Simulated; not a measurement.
# The band structure of SnI₂

A single layer of SnI₂ with a hexagonal cell, 3.7 Å from its lowest to its highest nuclei, a = 4.577 Å in the plane. These bands were calculated with the PBE functional (a plane-wave cutoff of 420 eV and 7 × 7 × 1 k-points). Zero is the top of the valence band.

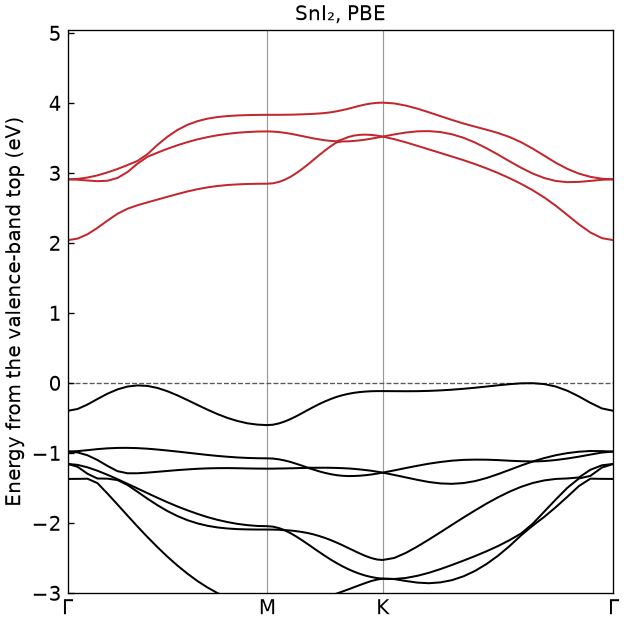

**Where on the path does the valence band peak?** Between Γ and K (about 35 % of the way from Γ).

**Where does the lowest empty state lie?** At Γ.

**Is the gap on this path direct, and how large is it?** Indirect, 2.04 eV; the smallest vertical gap is 2.43 eV.

PBE as a rule gives too small a gap, so the measured one is probably larger. Spin–orbit coupling is left out.

Measured cost: 3.5 s on 4 threads of Intel Xeon Platinum 8488C (Sapphire Rapids), shared host (SCF and bands, PBE, SnI2, 3 atoms, k-mesh 7×7×1, cutoff 420 eV).
